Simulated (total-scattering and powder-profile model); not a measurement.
# Reading crystallite size from peak widths: BaTiB₂O₆

BaTiB₂O₆ (space group R3̄, No. 148); a = 5.021 Å and c = 16.384 Å. The lines were simulated for Cu Kα₁ and Kα₂ radiation with everything equal but the crystallites: large ones, ones of 100 nm and 5 nm, and ones with a microstrain of 0.4 %. The left panel shows the shape that the simulation gives one line, without its neighbours; the right one shows the widths of all lines. All widths are those of the Kα₁ line alone; the Kα₂ line beside it widens the peak that is measured.

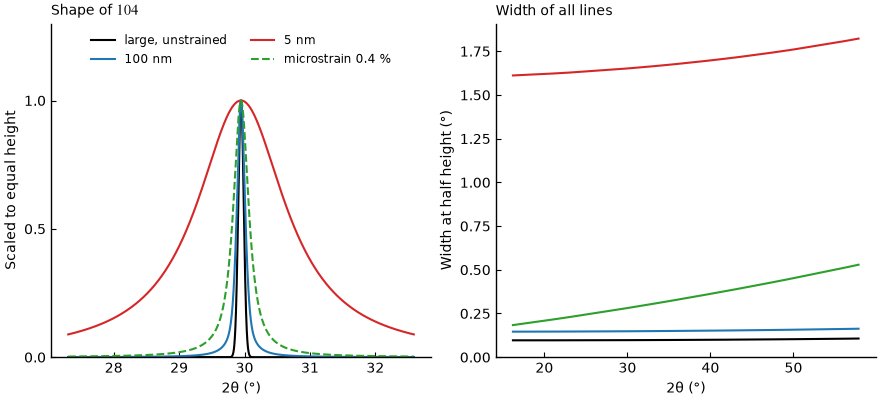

(104) at 29.9° is 0.098° wide for large, unstrained crystallites, which is the instrument's share, and 1.651° for crystallites of 5 nm. Scherrer's formula D = 0.9λ/(β cos θ), with the difference of 1.554° as β, gives 5.3 nm, close to the 5 nm put in. Microstrain, a spread of the lattice constants, broadens lines by 4ε tan θ and so acts most at high angles (0.184° to 0.529° wide over this range at 0.4 %), while the size broadens them by 1/cos θ, nearly evenly at low angles. That difference tells the two apart.
